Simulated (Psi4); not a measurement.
# B3LYP/6-31G(d) (Cartesian functions) run of CH2N2 (cyanamide)

What is the energy change on altering one bond length of CH2N2 (cyanamide) at B3LYP/6-31G* (Cartesian functions)? 

The results are computed with Psi4 1.11.

1 further run of the same task is left out (set aside as unsound or not needed).

**Measured values to compare with.**

NIST CCCBDB quotes, for the gas: dipole moment 4.32 D.

How close the calculation comes is told below.

## Step 1: The system as given

CH2N2: 5 atoms, total charge 0, spin state singlet. SMILES: `N#CN`. The coordinates come from a PBE0-D4/def2-TZVP relaxation.

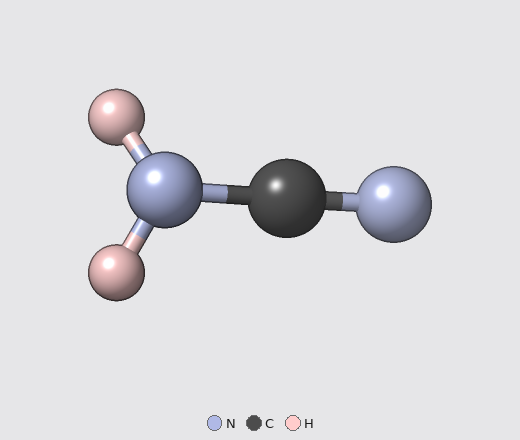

Viewed from a chosen angle; nitrogen light blue, carbon dark grey, hydrogen pink.

## Step 2: Energy and forces at B3LYP/6-31G(d) (Cartesian functions)

Contents of job.json:

```json
{
 "schema_name": "qcschema_input",
 "schema_version": 1,
 "molecule": {
  "schema_name": "qcschema_molecule",
  "schema_version": 2,
  "symbols": ["N", "C", "N", "H", "H"],
  "geometry": [0.84623826, -2.40093484, 2.5426454, 0.40957924, -0.98980075, 0.93796556, -0.01504222, 0.59307165, -0.98014425, -1.70075351, 0.38760173, -1.84558212, 0.45999713, 2.41006221, -0.65492238],
  "molecular_charge": 0,
  "molecular_multiplicity": 1,
  "fix_symmetry": "c1"
 },
 "driver": "gradient",
 "model": {
  "method": "b3lyp",
  "basis": "6-31G*"
 },
 "keywords": {
  "reference": "rks",
  "puream": false,
  "e_convergence": 1e-09,
  "d_convergence": 1e-08,
  "scf_type": "pk",
  "dft_radial_points": 99,
  "dft_spherical_points": 590,
  "scf_properties": ["MAYER_INDICES", "QUADRUPOLE", "MULLIKEN_CHARGES"]
 }
}
```

Launch:

```console
psi4 --qcschema job.json -n 1 --memory 2200MB
```

stdout:

```text
[...]
  Running in c1 symmetry.
[...]
  Nuclear repulsion =   59.596520266627017
[...]
  Multiplicity = 1
[...]
  Nalpha       = 11
  Nbeta        = 11
[...]
    Number of basis functions: 49
[...]
   @RKS iter   1:  -148.53799053608236   -2.21268e-01   1.49889e-02 DIIS/ADIIS
[...]
   @RKS iter  11:  -148.77953974600345   -1.42109e-13   6.02306e-09 DIIS
[...]
    Orbital Energies [Eh]
    ---------------------
    Doubly Occupied:
       1A    -14.397373     2A    -14.319341     3A    -10.249634
       4A     -0.969395     5A     -0.882419     6A     -0.603767
       7A     -0.566057     8A     -0.400856     9A     -0.352490
      10A     -0.329387    11A     -0.271397
[...]
  @RKS Final Energy:  -148.77953974600345
   => Energetics <=
    Nuclear Repulsion Energy =             59.5965202666270173
    One-Electron Energy =                -318.4684168511838038
    Two-Electron Energy =                 126.2248166443934281
    DFT Exchange-Correlation Energy =     -16.1324598058400781
    Empirical Dispersion Energy =           0.0000000000000000
    VV10 Nonlocal Energy =                  0.0000000000000000
    Total Energy =                       -148.7795397460034508
[...]
 Multipole Moments:
 ------------------------------------------------------------------------------------
     Multipole            Electronic (a.u.)      Nuclear  (a.u.)        Total (a.u.)
 ------------------------------------------------------------------------------------
 L = 1.  Multiply by 2.5417464519 to convert [e a0] to [Debye]
 Dipole X            :          0.3122629           -0.9770188           -0.6647559
 Dipole Y            :         -0.8940838            2.1997462            1.3056623
 Dipole Z            :          0.9520039           -1.9634884           -1.0114845
 Magnitude           :                                                    1.7803807
 L = 2.  Multiply by 1.3450342976 to convert [e a0^2] to [Debye ang]
 Quadrupole XX       :        -18.6699940            6.9188388          -11.7511552
 Quadrupole XY       :         11.4625275          -11.3142291            0.1482983
[...]
  Mulliken Charges: (a.u.)
   Center  Symbol    Alpha    Beta     Spin     Total
       1     N     3.72142  3.72142  0.00000 -0.44283
       2     C     2.76702  2.76702  0.00000  0.46596
       3     N     3.87733  3.87733  0.00000 -0.75466
       4     H     0.31712  0.31712  0.00000  0.36577
       5     H     0.31712  0.31712  0.00000  0.36577
   Total alpha = 11.00000, Total beta = 11.00000, Total charge =  0.00000
  Mayer Bond Indices:
[...]
  -Total Gradient:
     Atom            X                  Y                   Z
    ------   -----------------  -----------------  -----------------
       1       -0.005753167647     0.018777245855    -0.021453950039
       2        0.003486693971    -0.010916950832     0.012213657065
       3       -0.001248339666    -0.002913699791     0.007198825241
       4        0.003839213398    -0.000527472711     0.002168055551
       5       -0.000324563188    -0.004419318290    -0.000125958315
[...]
```

The result, in JSON:

```text
{
 "driver": "gradient",
 "model": {
  "method": "b3lyp",
  "basis": "6-31G*"
 },
 "success": true,
 "return_result": [-0.005753167647369967, 0.01877724585518986, -0.021453950038596292, 0.003486693970921509, -0.010916950831557415, 0.012213657064886474, -0.001248339666428136, -0.0029136997910468943, 0.007198825240859685, 0.0038392133980888477, -0.0005274727110062861, 0.0021680555505753096, -0.00032456318846332127, -0.004419318290404178, -0.0001259583153048055],
 "properties": {
  "calcinfo_nbasis": 49,
  "calcinfo_nmo": 49,
  "calcinfo_nalpha": 11,
  "calcinfo_nbeta": 11,
  "calcinfo_natom": 5,
  "nuclear_repulsion_energy": 59.59652026662702,
  "return_energy": -148.77953974600345,
  "return_gradient": [-0.005753167647369967, 0.01877724585518986, -0.021453950038596292, 0.003486693970921509, -0.010916950831557415, 0.012213657064886474, -0.001248339666428136, -0.0029136997910468943, 0.007198825240859685, 0.0038392133980888477, -0.0005274727110062861, 0.0021680555505753096, -0.00032456318846332127, -0.004419318290404178, -0.0001259583153048055],
  "scf_one_electron_energy": -318.4684168511838,
  "scf_two_electron_energy": 126.22481664439343,
  "scf_xc_energy": -16.132459805840078,
  "scf_dipole_moment": [-0.6647558976315384, 1.305662345372841, -1.0114844722615195],
  "scf_total_energy": -148.77953974600345,
  "scf_total_gradient": [-0.005753167647369967, 0.01877724585518986, -0.021453950038596292, 0.003486693970921509, -0.010916950831557415, 0.012213657064886474, -0.001248339666428136, -0.0029136997910468943, 0.007198825240859685, 0.0038392133980888477, -0.0005274727110062861, 0.0021680555505753096, -0.00032456318846332127, -0.004419318290404178, -0.0001259583153048055],
  "scf_iterations": 11
 }
}
```

It took 10 s on 1 thread of Intel Xeon Platinum 8259CL at 2.50GHz (Skylake/Cascade Lake), shared host; peak memory 0.6 GiB.

## Step 3: The distorted shape: a single-point energy at B3LYP/6-31G(d) (Cartesian functions)

Contents of job.in:

```
memory 2.2 GB

molecule system {
  0 1
  N      0.515226    -1.521827     1.650041
  C      0.284156    -0.775087     0.800881
  N     -0.007960     0.313840    -0.518670
  H     -0.900000     0.205110    -0.976640
  H      0.243420     1.275350    -0.346570
  symmetry c1
  no_reorient
  no_com
}

set globals {
  basis 6-31G*
  reference rks
  puream false
  e_convergence 1e-09
  d_convergence 1e-08
  scf_type pk
  dft_radial_points 99
  dft_spherical_points 590
}

result, w = energy('b3lyp', return_wfn=True)
print_variables()
```

Launch:

```console
psi4 job.in job.out -n 1
```

job.out:

```text
[...]
  Running in c1 symmetry.
[...]
  Nuclear repulsion =   53.547370519131967
[...]
  Multiplicity = 1
[...]
  Nalpha       = 11
  Nbeta        = 11
[...]
    Number of basis functions: 49
[...]
   @RKS iter   1:  -148.47305105870583   -5.52009e-01   1.52366e-02 DIIS/ADIIS
[...]
   @RKS iter  11:  -148.71156482874304   -4.26326e-13   5.06662e-09 DIIS
[...]
    Orbital Energies [Eh]
    ---------------------
    Doubly Occupied:
       1A    -14.407284     2A    -14.350295     3A    -10.279210
       4A     -0.920446     5A     -0.880144     6A     -0.534880
       7A     -0.524513     8A     -0.375383     9A     -0.363853
      10A     -0.351819    11A     -0.288936
[...]
  @RKS Final Energy:  -148.71156482874304
   => Energetics <=
    Nuclear Repulsion Energy =             53.5473705191319667
    One-Electron Energy =                -306.4514800924503675
    Two-Electron Energy =                 120.1954376229519283
    DFT Exchange-Correlation Energy =     -16.0028928783765707
    Empirical Dispersion Energy =           0.0000000000000000
    VV10 Nonlocal Energy =                  0.0000000000000000
    Total Energy =                       -148.7115648287430361
[...]
 Multipole Moments:
 ------------------------------------------------------------------------------------
     Multipole            Electronic (a.u.)      Nuclear  (a.u.)        Total (a.u.)
 ------------------------------------------------------------------------------------
 L = 1.  Multiply by 2.5417464519 to convert [e a0] to [Debye]
 Dipole X            :         -9.3281650            8.6912624           -0.6369026
 Dipole Y            :         23.1485953          -21.9699011            1.1786942
 Dipole Z            :        -22.3923927           21.5460393           -0.8463534
 Magnitude           :                                                    1.5847015
[...]
```

It took 8.4 s on 1 thread of Intel Xeon Platinum 8259CL at 2.50GHz (Skylake/Cascade Lake), shared host; peak memory 0.58 GiB.

## Step 4: Summary of results

At B3LYP/6-31G* (Cartesian functions):

```
                                                         quantity          value
                                        first shape: total energy  -148.77954 Eh
                                       first shape: dipole moment         4.53 D
                                         first shape: HOMO energy       -7.39 eV
                                         first shape: LUMO energy        1.06 eV
                                       first shape: HOMO–LUMO gap        8.44 eV
                            first shape: largest force on an atom     1.496 eV/Å
                                    distorted shape: total energy  -148.71156 Eh
                                   distorted shape: dipole moment         4.03 D
                                     distorted shape: HOMO energy       -7.86 eV
                                     distorted shape: LUMO energy       -1.37 eV
                                   distorted shape: HOMO–LUMO gap        6.50 eV
energy change with the C2–N3 bond stretched from 1.335 to 1.736 Å       1.850 eV
```

**Reading.** With the C2–N3 bond stretched from 1.335 to 1.736 Å the energy rises by 1.85 eV (43 kcal/mol). The first shape isn't relaxed at this level, so the change isn't measured from a minimum. The largest force (first shape) is 1.50 eV/Å: the shape isn't a stationary point for this species at this level. Mulliken charges (first shape) run from -0.75 on N3 to +0.47 on C2; they depend strongly on the basis. Experiment gives 4.32 D for the dipole moment (NIST CCCBDB), so the computed value is 0.21 D (5 %) too high.
